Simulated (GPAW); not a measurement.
RbBr (Fm-3m): how ε∞ follows the gap

The empty bands of RbBr (Fm-3m) are shifted up rigidly by Δ, and ε∞ is computed for each shift.

Symmetry: Fm-3m, No. 225, cubic system. The conventional cell has a = 6.854 Å, b = 6.854 Å, c = 6.854 Å, α = 90.00°, β = 90.00°, γ = 90.00°. Rb on site a has 6 Br at 3.43 Å as nearest neighbours. Br on site b has 6 Rb at 3.43 Å as nearest neighbours.

Method: GPAW 26.7.0, PBE, RPA, k-mesh 9×9×9, local fields up to 50 eV, Lorentzian half width 0.15 eV.

Launch of the response step: `OMP_NUM_THREADS=1 python df.py`. The series took 4.2 min in all, its band step included, on 1 thread of Arm Neoverse V1, with other jobs on the host.

| Δ (eV) | ε∞ |
| --- | --- |
| 0.00 | 2.354 |
| 0.40 | 2.304 |
| 0.80 | ? |
| 1.20 | 2.216 |
| 1.60 | 2.177 |
| 2.00 | 2.141 |

With one effective transition at E₀ and fixed dipole strength, ε∞ − 1 = A/(E₀ + Δ), so 1/(ε∞ − 1) is linear in Δ.

Working, on the rows shown:

| x = Δ (eV) | y = 1/(ε∞ − 1) |
| --- | --- |
| 0 | 0.738552 |
| 0.4 | 0.766871 |
| 1.2 | 0.822368 |
| 1.6 | 0.849618 |
| 2 | 0.876424 |

Means: x̄ = 1.04, ȳ = 0.81077. Σ(x − x̄)(y − ȳ) = 0.1898, Σ(x − x̄)² = 2.752. Slope = 0.1898 / 2.752 = 0.06898; intercept = ȳ − slope · x̄ = 0.73902. Turned back into ε∞, the line misses the rows shown by at most 0.00087.

Q: What does the fit predict for the withheld row, and how well does it do?

A: At x = 0.8 the line gives y = 0.79421, that is 2.259. The run gave 2.258, so the interpolation is off by 0.0011, 0.5 % of the range in the table.

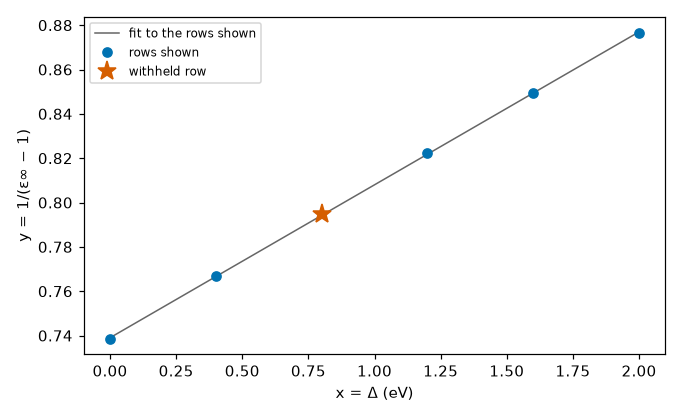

Refitted with all rows, the slope is 0.06893 and the intercept 0.73919. These give E₀ = intercept/slope = 10.7 eV, far above the least direct gap of 4.37 eV: most of the screening comes from transitions well over the edge. Over the first step ε∞ falls by 5 % per eV. The cell comes from an older database entry, whose edges can be off by a per cent or so. Excitons are left out; PBE gaps are as a rule too small. The values come from a sum over the points of one k-mesh and carry its error, which grows as the direct gap shrinks. Spin-orbit coupling is left out.
